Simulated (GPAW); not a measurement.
# Optical spectrum of CdTe, level by level, part 2 of 2

Aim: to see which settings the spectrum of CdTe depends on, and what each costs. The cell comes from an older database entry, whose edges can differ from later determinations, mostly by under a per cent.

GPAW 26.7.0; DFT, LDA, plane-wave PAW (GPAW data sets), scalar-relativistic, RPA, optical limit.

So far, electronic dielectric constant ε∞, mean over x, y and z (by symmetry where fewer were run): step 4 (dielectric function, RPA) 9.56.

The database entry behind the starting cell differs from later determinations by our own check (an axis about 1.1 % short against later determinations), so it need not match the best structure at ambient conditions.

## (7) A changed input

In this try the input is made faulty on purpose, to show what that does.

df.py

```python
from gpaw.response.df import DielectricFunction

df = DielectricFunction('full.gpw', frequencies={'type': 'nonlinear', 'domega0': 0.03, 'omega2': 8},
                        ecut=50,
                        eta=0.15,
                        nbands=42,
                        txt='df.txt')
for direction in ['w']:
    df.get_dielectric_function(xc='RPA', direction=direction, filename=f'df_{direction}.csv')
```

Launch:

```console
$ OMP_NUM_THREADS=1 python df.py
```

Numbers of over 12 decimals in the logs are rounded to 6 here.

The log of the run:

```text
Using integrator: PointIntegrator
NonLinearFrequencyDescriptor(from 0.000 to 44.848 eV, 451 points)
Nonperiodic BCs:  [False False False]
Using integrator: PointIntegrator
NonLinearFrequencyDescriptor(from 0.000 to 44.848 eV, 451 points)
Nonperiodic BCs:  [False False False]

Calculating chi0 body with:
    Ground state adapter containing:
    Number of spins: 1
    Number of kpoints: 1728
    Number of irreducible kpoints: 72
    Number of completely occupied states: 9
    Number of partially occupied states: 9

    Linear response parametrization:
    q_c: [0.0, 0.0, 0.0]
    Number of frequency points: 451
    Planewave cutoff: 50.0
    Number of bands: 42
    Number of planewaves: 59
    Broadening (eta): 0.15

Integrating chi0 body.

Symmetries of q_c:
    Direct symmetries (Uq -> q): 24
    Indirect symmetries (TUq -> q): 24
In total 48 allowed symmetries.

72 groups of equivalent kpoints. 95.833333% reduction.

Integral kind: spectral function

Calculating chi0 optical extensions with:
    Ground state adapter containing:
    Number of spins: 1
    Number of kpoints: 1728
    Number of irreducible kpoints: 72
    Number of completely occupied states: 9
    Number of partially occupied states: 9

    Linear response parametrization:
    Number of frequency points: 451
    Planewave cutoff: 50.0
    Number of bands: 42
    Number of planewaves: 59
    Broadening (eta): 0.15
Integrating chi0 head and wings.

Symmetries of q_c:
    Direct symmetries (Uq -> q): 24
    Indirect symmetries (TUq -> q): 24
In total 48 allowed symmetries.

72 groups of equivalent kpoints. 95.833333% reduction.

Integral kind: spectral function wings

--- standard output ---
[traceback left out]
KeyError: 'w'
```

Wall time 14 s (1 thread of Arm Neoverse V2, shared host); peak memory 0.3 GiB.

The run ended with an error.

The fault put into the input: a direction that is no axis.

The base run's input doesn't have this fault.

## (8) Fewer bands

The geometry of step 4 again, with the band count changed.

How many empty bands does the window need?

df.py, as its differences from that of step 7:

```diff
@@ -5,5 +5,5 @@
                         eta=0.15,
-                        nbands=42,
+                        nbands=20,
                         txt='df.txt')
-for direction in ['w']:
+for direction in ['x']:
     df.get_dielectric_function(xc='RPA', direction=direction, filename=f'df_{direction}.csv')
```

Launch:

```console
$ OMP_NUM_THREADS=1 python df.py
```

The log of the run:

```text
Using integrator: PointIntegrator
NonLinearFrequencyDescriptor(from 0.000 to 27.644 eV, 380 points)
Nonperiodic BCs:  [False False False]
Using integrator: PointIntegrator
NonLinearFrequencyDescriptor(from 0.000 to 27.644 eV, 380 points)
Nonperiodic BCs:  [False False False]

Calculating chi0 body with:
    Ground state adapter containing:
    Number of spins: 1
    Number of kpoints: 1728
    Number of irreducible kpoints: 72
    Number of completely occupied states: 9
    Number of partially occupied states: 9

    Linear response parametrization:
    q_c: [0.0, 0.0, 0.0]
[...]
Calculating chi0 optical extensions with:
    Ground state adapter containing:
    Number of spins: 1
    Number of kpoints: 1728
    Number of irreducible kpoints: 72
    Number of completely occupied states: 9
    Number of partially occupied states: 9

    Linear response parametrization:
    Number of frequency points: 380
    Planewave cutoff: 50.0
    Number of bands: 20
    Number of planewaves: 59
    Broadening (eta): 0.15
Integrating chi0 head and wings.

Symmetries of q_c:
    Direct symmetries (Uq -> q): 24
    Indirect symmetries (TUq -> q): 24
In total 48 allowed symmetries.

72 groups of equivalent kpoints. 95.833333% reduction.

Integral kind: spectral function wings
```

The job ended after 7.7 s (1 thread; peak memory 0.28 GiB).

This step gave:

| Item | Value |
| --- | --- |
| electronic dielectric constant ε∞, mean over x, y and z (by symmetry where fewer were run) | 9.475 |

The runs together. Table of Im ε by photon energy; read off at these points:

| photon energy (eV) | base run | fewer bands |
| --- | --- | --- |
| 0.0 | 0 | 0 |
| 0.6 | 2.65 | 2.65 |
| 2.0 | 3.22 | 3.20 |
| 3.0 | 8.18 | 8.10 |
| 4.0 | 6.55 | 6.42 |
| 4.4 | 13.1 | 12.8 |
| 6.0 | 7.01 | 6.89 |
| 8.0 | 2.02 | 2.08 |
| 10.0 | 1.01 | 1.07 |
| 12.0 | 0.705 | - |
| 14.0 | 0.630 | - |
| 16.0 | 0.504 | - |
| 18.0 | 0.360 | - |
| 20.0 | 0.365 | - |
| 22.0 | 0.299 | - |
| 24.0 | 0.249 | - |
| 26.0 | 0.222 | - |
| 28.0 | 0.220 | - |

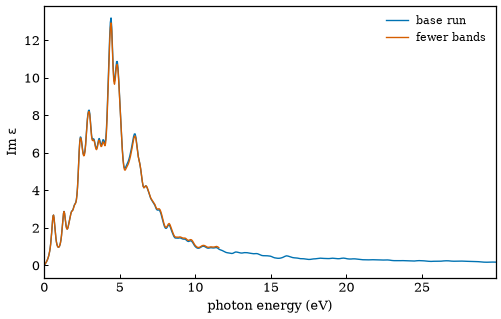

Im ε against photon energy.

ε∞ goes from 9.56 to 9.47, at about the same cost with the bands' step included (this step alone took 7.7 s, against 15 s).

The most distinct maxima of the Im ε (base run) lie at 0.6, 3.0, 4.4 and 6.0 eV, the highest at 4.42 eV. 

## (9) Cost and result

Missteps, static runs and runs along another axis are left out of this table.

Times include the step that made the bands; memory is that of the last step alone.

Times are for 1 thread of Arm Neoverse V2, shared host. The runs compared:

| no. | run | electronic dielectric constant ε∞, mean over x, y and z (by symmetry where fewer were run) | time | memory (GiB) |
| --- | --- | --- | --- | --- |
| 1 | dielectric function, RPA | 9.562 | 2.3 min | 0.3 |
| 2 | bootstrap kernel with scissors of 1 eV | 8.050 | 2.3 min | 0.3 |
| 3 | broadening, 0.5 eV | 8.931 | 2.3 min | 0.3 |
| 4 | fewer bands | 9.475 | 2.2 min | 0.28 |

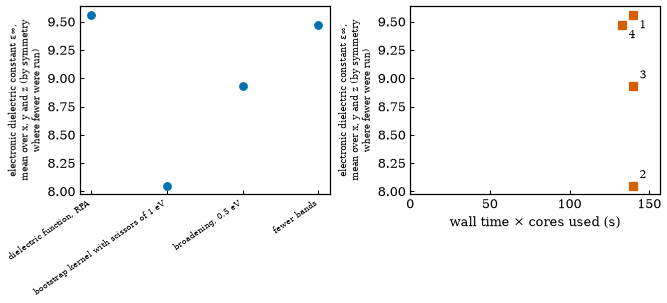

The series as plots; the last panel sets the first result against cost, with the runs numbered as in the table.

## (10) Results

* electronic dielectric constant ε∞, mean over x, y and z (by symmetry where fewer were run) (RPA): 9.56
* centre of weight of the strongest loss peak in the window, first axis: 14.1 eV

In words: ε∞, missteps apart, moves most in “bootstrap kernel with scissors of 1 eV” (-16 %) and “broadening, 0.5 eV” (-7 %). It changes by under 1 % in “fewer bands”. On the mesh the gap is 0.61 eV and the least direct gap 0.61 eV. Across the runs of step 9 the electronic dielectric constant ε∞, mean over x, y and z (by symmetry where fewer were run) runs from 8.05 (bootstrap kernel with scissors of 1 eV) to 9.56 (dielectric function, RPA). In the base spectrum excitons and phonon-assisted transitions are missing; LDA gaps are as a rule too small, which pulls the onset down and ε∞ up. Long-range and bootstrap kernels model the attraction of electron and hole only roughly. Spin-orbit coupling is left out although heavy atoms are present. The curves end at 30 eV, about where the summed bands run out. In this version of GPAW the matrix elements of the optical limit are incomplete, which can lower ε − 1 by up to a tenth where first-row anions or d states rule, and shift it by more in d metals. In the base run the sum runs over mesh points 0.14 Å⁻¹ apart with no interpolation, so peaks are partly noise of the mesh; over so small a direct gap single mesh points weigh heavily, so ε∞, n and their changes from run to run can be far off.

[Machine, clock and banner lines and Python warnings are left out of the logs.]

[Logs are printed without paths, hosts, clocks, repeated set-up lines and the standing remarks that a program may print on its own settings, such as how far it seeks lower states.]

[Hosts, paths, dates, database ids (printed as entryN), source tags and the programs' standing remarks are cut or masked in the printed files.]
